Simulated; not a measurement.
# Relaxation around P on the Mg site in MgO

P on the Mg site in MgO, a crystal with space group Fm3̄m: neutral, in a supercell of 54 atoms whose total spin moment was set to 1 μB. The atoms were relaxed with r²SCAN.

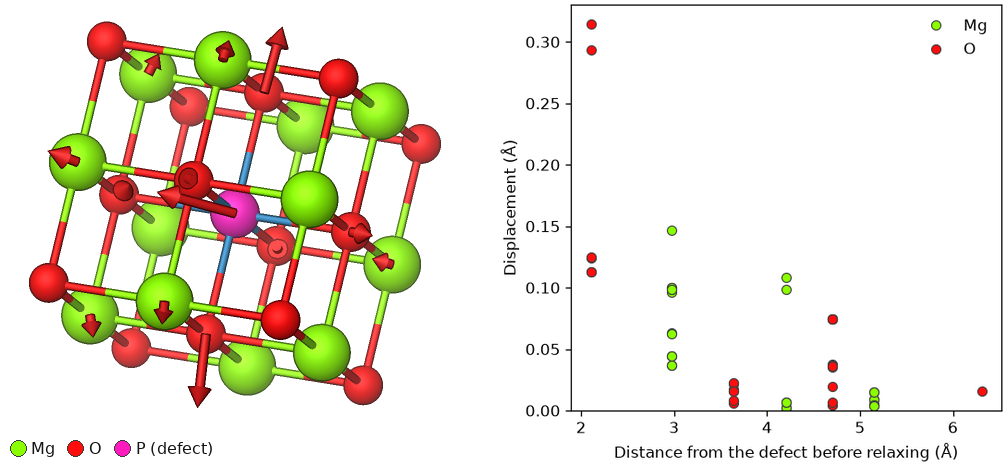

Left: the surroundings of the defect before relaxing, with arrows 4 times as long as the displacements. Right: how far each other atom moves.

The nearest neighbours of the P atom are six O. Some of them move toward it and others away: O from 2.10 Å to 1.78–2.49 Å. P itself leaves the site's centre by 0.37 Å. The largest displacement of another atom is 0.31 Å; beyond 4.5 Å, half the shortest distance between a defect and its periodic image, no atom moves by more than 0.08 Å.

Cost of the run (relaxation of atoms, r2SCAN, spin-polarised, Mg26PO27, 54 atoms, k-mesh 1×1×1, cutoff 500 eV): 6.9 min of wall time on 4 threads of Arm Neoverse V2, shared host.
